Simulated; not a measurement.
## Geometry relaxation, with input and output: Y2C4O (part 1 of 4)

System: Y2C4O (slab, 14 atoms in the cell).
Method: DFT PBEsol, scalar-relativistic, plane waves, PAW, spin-polarised.

The structure derives from an entry of the Crystallography Open Database. The input holds or restrains some coordinates. It belongs to a series of runs on one base structure; here: end point B relaxed. Figures and captions count atoms from 1; the log counts them from 0 in places.

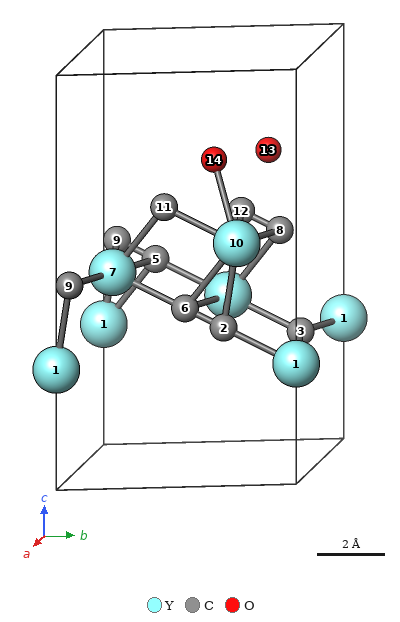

Fig. 1: The starting structure (ball-and-stick view of the cell of the calculation, with the vacuum cut short, seen slightly off an axis; atoms are numbered from 1 in the order of the input).

Results in brief

| quantity | value |
| --- | --- |
| outcome | converged under the restraints of the input |
| electrons treated | 88 |
| free energy | −18271.3246 eV |
| Fermi energy | 1.323 eV |
| net moment of the cell | 0.00 μB |
| integrated absolute moment | 0.00 μB |
| final volume | 542.52 Å³ |
| largest force (length of the vector) at the end, held atoms and coordinates included | 1.773 eV/Å |
| hardware | 4 threads of Arm Neoverse V1, 24 GiB of memory available, shared host |
| wall time | 19 min (CPU time 72 min) |
| peak memory | 1.5 GiB |

The electronic state found may not be the lowest one. Notes on the run: the magnetisation did not meet its threshold; starting moments were lost or changed.

The input
```yaml
crystal:
  lattice:
    - [5.200205, 0.0, 0.0]
    - [-2.600102, 6.712254, 0.0]
    - [0.0, 0.0, 15.542747]
  atoms:
    - { symbol: "Y", position: [0.0, 0.0, 0.06433869] }
    - { symbol: C, position: [0.83209283, 0.66418585, 0.12527353] }
    - { symbol: C, position: [0.45542017, 0.91084052, 0.08051704] }
    - { symbol: "Y", position: [0.28751314, 0.57502639, 0.14145188] }
    - { symbol: C, position: [0.11960611, 0.23921227, 0.20238671] }
    - { symbol: C, position: [0.74293339, 0.48586693, 0.15763022] }
    - { symbol: "Y", position: [0.57502636, 0.15005281, 0.21856506] }
    - { symbol: C, position: [0.40711925, 0.81423866, 0.2794999] }
    - { symbol: C, position: [0.03044667, 0.06089335, 0.23474341] }
    - { symbol: "Y", position: [0.8625395, 0.7250792, 0.29567825] }
    - { symbol: C, position: [0.69463247, 0.38926508, 0.35661308] }
    - { symbol: C, position: [0.31795981, 0.63591974, 0.31185659] }
    - { symbol: O, position: [0.19587287, 0.7250792, 0.42159516], spin: 1.0 }
    - { symbol: O, position: [-0.37495601, 0.58342134, 0.44282693] }
magnetization:
  spin_polarized: true
basis:
  ecutwfc: 420.0
kpoints:
  mp_grid: { grid: [5, 4, 1] }
hamiltonian:
  xc: pbesol
scf:
  occupations: { method: fermi_dirac, width: 0.1 }
  lower_state_search: "off"
relax:
  f_tol: 0.03
  max_steps: 60
  adjacent_minimum: "off"
  constraints: [{ sites: [0, 2] }]
```

Launched with:
```bash
dft run input.yaml --threads 4 --pin off --max-ram 10240MiB --backend cpu --events-out ev --progress --plain --runs-dir out
```

What the program printed
```
Engine: dft, aarch64-unknown-linux-gnu
Pseudopotentials: kind: paw
Pseudopotential: Y, paw, valence charge 11, recommended cutoff 420 eV (normal), Y.paw
Pseudopotential: C, paw, valence charge 4, recommended cutoff 420 eV (normal), C.paw
Pseudopotential: O, paw, valence charge 6, recommended cutoff 420 eV (normal), O.paw
Functional definition: PBEsol
  exchange = pbesol_x
  correlation = pbesol_c
Crystal: 14 atoms, lattice volume = 542.521 Å³
Basis set: ecut = 420 eV, 10613 PW (Γ), exchange–correlation on 72×100×216 points (8 copies of the dense FFT grid, shifted against one another)
Bands: 59, of which v1, the nominal top of the filled ones, is band 44 counted from 1 (43 counted from 0)
Symmetry: 1 space group operations
Space group: P1 (ITA 1), of the structure as read, at distance tolerance 8.2e-5 Å
Magnetic group: BNS 1.1 (UNI 1), of the structure as read, at distance tolerance 8.2e-5 Å
k-points: 11 of 20 (time reversal used)
Non-local potential: Y, projectors of the file, l = 0: 3, l = 1: 2, l = 2: 2, l = 3: 1
Non-local potential: C, projectors of the file, l = 0: 2, l = 1: 2, l = 2: 1
Non-local potential: O, projectors of the file, l = 0: 2, l = 1: 2, l = 2: 1
PAW form: soft (Blöchl's): semilocal exchange-correlation on the pseudo side does not see the compensation charge
PAW frozen core: Y, regenerated for the run's functional, and the local potential with it (the file was generated under x = pbe(κ = 0.804, μ = 0.2195149727645171), c = pbe(β = 0.06672455060314922))
PAW frozen core: C, regenerated for the run's functional, and the local potential with it (the file was generated under x = pbe(κ = 0.804, μ = 0.2195149727645171), c = pbe(β = 0.06672455060314922))
PAW frozen core: O, regenerated for the run's functional, and the local potential with it (the file was generated under x = pbe(κ = 0.804, μ = 0.2195149727645171), c = pbe(β = 0.06672455060314922))
PAW one-centre angular grid: Y, 590 points (default); XC on 64 Gauss nodes
PAW one-centre angular grid: C, 110 points (default); XC on 64 Gauss nodes
PAW one-centre angular grid: O, 110 points (default); XC on 64 Gauss nodes
Initial density: superposition of atomic densities (neutral atoms: chi_scale 0, normalization atom)
Starting moments: Σ|m| = 1 μB on 1 of 14 sites
Initial wavefunctions: pseudopotential atomic-orbital guess
Functional: x = pbesol(κ = 0.804, μ = 0.12345679012345678), c = pbesol(β = 0.046)
SCF iter   1: F=—  HF=-18271.646185 eV  |F-HF|=—  |Δ(HF+E_count)|=         —  Δρ=4.18e-2 (↑3.79e-2 ↓4.18e-2)  dr2=6.59e1  dr2_m=2.67e-1  M=0.562 μB ∫|m|=0.745 μB  β_m=0.30  ethr=3.10e-3  ⟨swp⟩=7.3  Hψ=6141  notcnv=0  defer=13
preconditioner: auto → LDOS  [metal: Δε(μ)=0.025 eV  Ē_g=6.900 eV  σ=0.100 eV  W_gap=0.06  n_scr=72 (ndim 8)  ℏωp=10.8 eV  f_vac=0.482  D(μ)=4.64/eV (n_scr^D=16)]
spin=Collinear: LDOS preconditioning applied to the charge; magnetization (m = ρ↑ − ρ↓) channel mixes plain (no charge-response kernel on spin).
SCF iter   2: F=—  HF=-18261.718387 eV  |F-HF|=—  |Δ(HF+E_count)|=    9.93e0  Δρ=2.07e-2 (↑2.04e-2 ↓2.07e-2)  dr2=1.48e1  dr2_m=7.30e-2  M=0.943 μB ∫|m|=1.062 μB  β_m=0.30  ethr=3.10e-3  ⟨swp⟩=3.5  Hψ=2882  notcnv=0  defer=45
SCF iter   3: F=—  HF=-18259.135108 eV  |F-HF|=—  |Δ(HF+E_count)|=    2.58e0  Δρ=1.52e-2 (↑1.43e-2 ↓1.52e-2)  dr2=7.01e0  dr2_m=7.05e-2  M=1.105 μB ∫|m|=1.216 μB  β_m=1.00  ethr=3.10e-3  ⟨swp⟩=3.5  Hψ=2506  notcnv=0  defer=42
SCF iter   4: F=—  HF=-18258.362999 eV  |F-HF|=—  |Δ(HF+E_count)|=   7.72e-1  Δρ=6.20e-3 (↑6.20e-3 ↓5.85e-3)  dr2=8.59e-1  dr2_m=2.03e-2  M=1.261 μB ∫|m|=1.412 μB  β_m=1.00  ethr=3.10e-3  ⟨swp⟩=3.4  Hψ=2161  notcnv=0  defer=42
SCF iter   5: F=—  HF=-18258.405412 eV  |F-HF|=—  |Δ(HF+E_count)|=   4.24e-2  Δρ=8.60e-3 (↑4.89e-3 ↓8.60e-3)  dr2=1.67e0  dr2_m=4.05e-2  M=1.538 μB ∫|m|=1.696 μB  β_m=1.00  ethr=9.76e-4  ⟨swp⟩=5.2  Hψ=1854  notcnv=0  defer=16
SCF iter   6: F=—  HF=-18258.383469 eV  |F-HF|=—  |Δ(HF+E_count)|=   2.19e-2  Δρ=4.98e-3 (↑3.47e-3 ↓4.98e-3)  dr2=6.27e-1  dr2_m=1.69e-2  M=1.736 μB ∫|m|=1.907 μB  β_m=1.00  ethr=9.76e-4  ⟨swp⟩=2.3  Hψ=1631  notcnv=0  defer=15
SCF iter   7: F=—  HF=-18258.379554 eV  |F-HF|=—  |Δ(HF+E_count)|=   3.92e-3  Δρ=3.28e-3 (↑3.04e-3 ↓3.28e-3)  dr2=3.23e-1  dr2_m=1.17e-2  M=1.923 μB ∫|m|=2.105 μB  β_m=0.30  ethr=7.13e-4  ⟨swp⟩=1.0  Hψ=1323  notcnv=0  defer=14
Mixer restart at iter 7: flushing history
spin-set hold released at iteration 7 (site moments contracting): the magnetisation degrees of freedom join the quasi-Newton model from the next iteration; the mixer history was flushed
SCF iter   8: F=—  HF=-18258.392549 eV  |F-HF|=—  |Δ(HF+E_count)|=   1.30e-2  Δρ=2.91e-3 (↑2.89e-3 ↓2.91e-3)  dr2=2.26e-1  dr2_m=1.57e-2  M=2.006 μB ∫|m|=2.191 μB  β_m=0.35  ethr=3.67e-4  ⟨swp⟩=1.0  Hψ=1314  notcnv=0  defer=14
SCF iter   9: F=—  HF=-18258.430514 eV  |F-HF|=—  |Δ(HF+E_count)|=   3.80e-2  Δρ=2.58e-3 (↑2.58e-3 ↓2.57e-3)  dr2=5.56e-2  dr2_m=2.65e-2  M=2.344 μB ∫|m|=2.535 μB  β_m=0.76  ethr=2.57e-4  ⟨swp⟩=1.5  Hψ=1311  notcnv=0  defer=14
SCF iter  10: F=—  HF=-18258.502273 eV  |F-HF|=—  |Δ(HF+E_count)|=   7.18e-2  Δρ=2.93e-3 (↑1.80e-3 ↓2.93e-3)  dr2=3.97e-2  dr2_m=2.30e-2  M=2.749 μB ∫|m|=2.961 μB  β_m=0.91  ethr=6.31e-5  ⟨swp⟩=2.0  Hψ=2077  notcnv=0  defer=14
SCF iter  11: F=—  HF=-18258.528210 eV  |F-HF|=—  |Δ(HF+E_count)|=   2.59e-2  Δρ=2.31e-3 (↑2.31e-3 ↓1.83e-3)  dr2=3.44e-2  dr2_m=1.72e-2  M=2.898 μB ∫|m|=3.099 μB  β_m=0.96  ethr=4.51e-5  ⟨swp⟩=2.0  Hψ=1939  notcnv=0  defer=14
SCF iter  12: F=—  HF=-18258.562007 eV  |F-HF|=—  |Δ(HF+E_count)|=   3.38e-2  Δρ=2.37e-3 (↑2.37e-3 ↓1.75e-3)  dr2=4.91e-2  dr2_m=1.47e-2  M=3.143 μB ∫|m|=3.337 μB  β_m=0.98  ethr=3.91e-5  ⟨swp⟩=2.0  Hψ=1973  notcnv=0  defer=14
SCF iter  13: F=—  HF=-18258.572688 eV  |F-HF|=—  |Δ(HF+E_count)|=   1.07e-2  Δρ=2.44e-3 (↑2.44e-3 ↓1.51e-3)  dr2=7.32e-2  dr2_m=1.22e-2  M=3.265 μB ∫|m|=3.465 μB  β_m=0.64  ethr=3.91e-5  ⟨swp⟩=2.0  Hψ=1701  notcnv=0  defer=15
SCF iter  14: F=—  HF=-18258.580231 eV  |F-HF|=—  |Δ(HF+E_count)|=   7.54e-3  Δρ=2.05e-3 (↑2.05e-3 ↓9.26e-4)  dr2=6.18e-2  dr2_m=6.13e-3  M=3.372 μB ∫|m|=3.581 μB  β_m=0.99  ethr=3.91e-5  ⟨swp⟩=1.5  Hψ=1517  notcnv=0  defer=15
SCF iter  15: F=—  HF=-18258.580567 eV  |F-HF|=—  |Δ(HF+E_count)|=   3.35e-4  Δρ=1.07e-3 (↑1.04e-3 ↓1.07e-3)  dr2=2.02e-2  dr2_m=2.23e-3  M=3.348 μB ∫|m|=3.558 μB  β_m=0.80  ethr=3.91e-5  ⟨swp⟩=2.0  Hψ=1908  notcnv=0  defer=15
SCF iter  16: F=—  HF=-18258.580413 eV  |F-HF|=—  |Δ(HF+E_count)|=   1.54e-4  Δρ=5.29e-4 (↑5.18e-4 ↓5.29e-4)  dr2=2.38e-3  dr2_m=1.00e-3  M=3.407 μB ∫|m|=3.620 μB  β_m=0.78  ethr=2.30e-5  ⟨swp⟩=2.0  Hψ=1887  notcnv=0  defer=15
SCF iter  17: F=—  HF=-18258.580463 eV  |F-HF|=—  |Δ(HF+E_count)|=   5.02e-5  Δρ=4.23e-4 (↑3.73e-4 ↓4.23e-4)  dr2=2.99e-4  dr2_m=6.99e-4  M=3.467 μB ∫|m|=3.687 μB  β_m=0.89  ethr=2.71e-6  ⟨swp⟩=2.5  Hψ=1985  notcnv=0  defer=15
SCF iter  18: F=—  HF=-18258.581823 eV  |F-HF|=—  |Δ(HF+E_count)|=   1.36e-3  Δρ=1.69e-4 (↑1.33e-4 ↓1.69e-4)  dr2=4.05e-4  dr2_m=6.20e-5  M=3.416 μB ∫|m|=3.633 μB  β_m=0.94  ethr=3.40e-7  ⟨swp⟩=3.0  Hψ=2229  notcnv=0  defer=15
SCF iter  19: F=—  HF=-18258.581877 eV  |F-HF|=—  |Δ(HF+E_count)|=   5.42e-5  Δρ=5.60e-5 (↑4.89e-5 ↓5.60e-5)  dr2=3.14e-5  dr2_m=8.85e-6  M=3.428 μB ∫|m|=3.646 μB  β_m=0.97  ethr=3.40e-7  ⟨swp⟩=2.0  Hψ=1799  notcnv=0  defer=15
SCF iter  20: F=-18258.581884 eV  HF=-18258.581891 eV  |F-HF|=6.37e-6  |Δ(HF+E_count)|=   1.36e-5  Δρ=2.69e-5 (↑2.69e-5 ↓1.98e-5)  dr2=9.25e-6  dr2_m=1.25e-6  M=3.424 μB ∫|m|=3.643 μB  ethr=2.56e-8  ⟨swp⟩=4.0  Hψ=3551  notcnv=0
SCF 1 converged in 20 iterations: F = -18258.581884 eV  dr2 = 9.25e-6
  greatest PAW one-centre occupation: 0.993 electrons in one spin orbital (limit 2), on the Y atom at site 6 (counted from 0), in its partial waves of l = 0
relax step   1: F+E_penalty+E_count = -18258.58188440 eV  Δ(F+E_penalty+E_count) = +0.000e0 eV  max|allowed force component| = 4.104e0 eV/Å  Δτ_max = 0.0000 Å  (20 SCF iters, dr2 threshold 2.25e-5 eV, accepted)
Initial density: handed on by an earlier stage of this run
Starting moments: Σ|m| = 1 μB on 1 of 14 sites; this step starts from the density that it was given
Initial wavefunctions: those handed on with the density
[...]
preconditioner: auto → LDOS  [metal: Δε(μ)=0.012 eV  Ē_g=7.673 eV  σ=0.100 eV  W_gap=0.03  n_scr=72 (ndim 8)  ℏωp=11.8 eV  f_vac=0.529  D(μ)=5.37/eV (n_scr^D=20)]
spin=Collinear: LDOS preconditioning applied to the charge; magnetization (m = ρ↑ − ρ↓) channel mixes plain (no charge-response kernel on spin).
  greatest PAW one-centre occupation: 0.993 electrons in one spin orbital (limit 2), on the Y atom at site 9 (counted from 0), in its partial waves of l = 0
relax step   2: F+E_penalty+E_count = -18261.16767168 eV  Δ(F+E_penalty+E_count) = -2.586e0 eV  max|allowed force component| = 5.066e0 eV/Å  Δτ_max = 0.1949 Å  (14 SCF iters, dr2 threshold 1.00e-4 eV, accepted)
preconditioner: auto → LDOS  [metal: Δε(μ)=0.157 eV  Ē_g=7.527 eV  σ=0.100 eV  W_gap=0.37  n_scr=72 (ndim 8)  ℏωp=11.6 eV  f_vac=0.534  D(μ)=3.63/eV (n_scr^D=10)]
spin=Collinear: LDOS preconditioning applied to the charge; magnetization (m = ρ↑ − ρ↓) channel mixes plain (no charge-response kernel on spin).
relax step   3: F+E_penalty+E_count = -18264.23676771 eV  Δ(F+E_penalty+E_count) = -3.069e0 eV  max|allowed force component| = 6.456e0 eV/Å  Δτ_max = 0.1944 Å  (10 SCF iters, dr2 threshold 1.00e-4 eV, accepted)
preconditioner: auto → LDOS  [metal: Δε(μ)=0.024 eV  Ē_g=7.556 eV  σ=0.100 eV  W_gap=0.06  n_scr=72 (ndim 8)  ℏωp=11.5 eV  f_vac=0.540  D(μ)=5.85/eV (n_scr^D=28)]
spin=Collinear: LDOS preconditioning applied to the charge; magnetization (m = ρ↑ − ρ↓) channel mixes plain (no charge-response kernel on spin).
Mixer restart at iter 56: flushing history
relax step   4: F+E_penalty+E_count = -18266.50337211 eV  Δ(F+E_penalty+E_count) = -2.267e0 eV  max|allowed force component| = 6.113e0 eV/Å  Δτ_max = 0.1939 Å  (57 SCF iters, dr2 threshold 1.00e-4 eV, accepted)
preconditioner: auto → LDOS  [metal: Δε(μ)=0.050 eV  Ē_g=8.110 eV  σ=0.100 eV  W_gap=0.12  n_scr=72 (ndim 8)  ℏωp=11.5 eV  f_vac=0.544  D(μ)=4.93/eV (n_scr^D=16)]
spin=Collinear: LDOS preconditioning applied to the charge; magnetization (m = ρ↑ − ρ↓) channel mixes plain (no charge-response kernel on spin).
WARN: the starting moments were not kept: the SCF closed with an absolute magnetisation of 4.2e-5 μB, where they sum to 1 μB in size (1 site). That is at most 0.1 of that sum. Measured as dr2_m measures the in/out step, that magnetisation stands 2.9e-10 eV from none, at or under the dr2_threshold of 1.0e-7 eV: it is no larger than a step whose dr2_m would equal this threshold. The system may hold no moment; this SCF shows only that its start led to no more than that. This SCF took its magnetisation from the state that an earlier stage of the run handed on, and the starting moments (crystal.atoms[].spin, magnetization.per_species, magnetization.initial_magnetization, or on a non-collinear deck that types none of these the spinor_matrix: blocks that start its atoms; where the total moment is fixed, keep their sum and leave initial_magnetization as it is) reach it only through that state. Under a hybrid functional, moments that its semilocal warm-up loses can be held through it (magnetization.spin_locking: {lock_spins: true, release_at_the_exchange_loop: true}, refused in a deck that types no crystal.atoms[].spin or magnetization.per_species, and beside md: or magnetic_configurations:, beside output.atomic_orbital_hamiltonian at one k-point under exchange of full range, and beside output.current_voltage). To try another start, change the starting moments or, where the run itself opened from a saved state (the deck's checkpoint.read, a session's seed or a resume), run it without that state.
  greatest PAW one-centre occupation: 0.993 electrons in one spin orbital (limit 2), on the Y atom at site 0 (counted from 0), in its partial waves of l = 0
relax step   5: F+E_penalty+E_count = -18267.15970440 eV  Δ(F+E_penalty+E_count) = -6.563e-1 eV  max|allowed force component| = 1.172e1 eV/Å  Δτ_max = 0.1902 Å  (18 SCF iters, accepted)
preconditioner: auto → LDOS  [metal: Δε(μ)=0.042 eV  Ē_g=7.859 eV  σ=0.100 eV  W_gap=0.10  n_scr=72 (ndim 8)  ℏωp=11.5 eV  f_vac=0.547  D(μ)=5.64/eV (n_scr^D=28)]
spin=Collinear: LDOS preconditioning applied to the charge; magnetization (m = ρ↑ − ρ↓) channel mixes plain (no charge-response kernel on spin).
the starting moments were not kept: the SCF closed with an absolute magnetisation of 1.0e-4 μB, where they sum to 1 μB in size (1 site). That is at most 0.1 of that sum. Measured as dr2_m measures the in/out step, that magnetisation stands 1.0e-9 eV from none, at or under the dr2_threshold of 1.0e-7 eV: it is no larger than a step whose dr2_m would equal this threshold.
relax step   6: F+E_penalty+E_count = -18268.59487989 eV  Δ(F+E_penalty+E_count) = -1.435e0 eV  max|allowed force component| = 2.331e0 eV/Å  Δτ_max = 0.1945 Å  (13 SCF iters, accepted)
preconditioner: auto → LDOS  [metal: Δε(μ)=0.045 eV  Ē_g=7.954 eV  σ=0.100 eV  W_gap=0.11  n_scr=72 (ndim 8)  ℏωp=11.5 eV  f_vac=0.550  D(μ)=4.24/eV (n_scr^D=10)]
spin=Collinear: LDOS preconditioning applied to the charge; magnetization (m = ρ↑ − ρ↓) channel mixes plain (no charge-response kernel on spin).
the starting moments were not kept: the SCF closed with an absolute magnetisation of 2.9e-5 μB, where they sum to 1 μB in size (1 site). That is at most 0.1 of that sum. Measured as dr2_m measures the in/out step, that magnetisation stands 1.1e-10 eV from none, at or under the dr2_threshold of 1.0e-7 eV: it is no larger than a step whose dr2_m would equal this threshold.
relax step   7: F+E_penalty+E_count = -18269.24332396 eV  Δ(F+E_penalty+E_count) = -6.484e-1 eV  max|allowed force component| = 2.196e0 eV/Å  Δτ_max = 0.1948 Å  (13 SCF iters, accepted)
preconditioner: auto → LDOS  [metal: Δε(μ)=0.102 eV  Ē_g=7.982 eV  σ=0.100 eV  W_gap=0.24  n_scr=72 (ndim 8)  ℏωp=11.5 eV  f_vac=0.549  D(μ)=3.83/eV (n_scr^D=10)]
spin=Collinear: LDOS preconditioning applied to the charge; magnetization (m = ρ↑ − ρ↓) channel mixes plain (no charge-response kernel on spin).
the starting moments were not kept: the SCF closed with an absolute magnetisation of 2.3e-5 μB, where they sum to 1 μB in size (1 site). That is at most 0.1 of that sum. Measured as dr2_m measures the in/out step, that magnetisation stands 4.4e-11 eV from none, at or under the dr2_threshold of 1.0e-7 eV: it is no larger than a step whose dr2_m would equal this threshold.
relax step   8: F+E_penalty+E_count = -18269.62901511 eV  Δ(F+E_penalty+E_count) = -3.857e-1 eV  max|allowed force component| = 1.965e0 eV/Å  Δτ_max = 0.2000 Å  (13 SCF iters, accepted)
preconditioner: auto → LDOS  [metal: Δε(μ)=0.094 eV  Ē_g=8.046 eV  σ=0.100 eV  W_gap=0.23  n_scr=72 (ndim 8)  ℏωp=11.5 eV  f_vac=0.551  D(μ)=3.65/eV (n_scr^D=10)]
spin=Collinear: LDOS preconditioning applied to the charge; magnetization (m = ρ↑ − ρ↓) channel mixes plain (no charge-response kernel on spin).
the starting moments were not kept: the SCF closed with an absolute magnetisation of 1.6e-5 μB, where they sum to 1 μB in size (1 site). That is at most 0.1 of that sum. Measured as dr2_m measures the in/out step, that magnetisation stands 2.0e-11 eV from none, at or under the dr2_threshold of 1.0e-7 eV: it is no larger than a step whose dr2_m would equal this threshold.
```
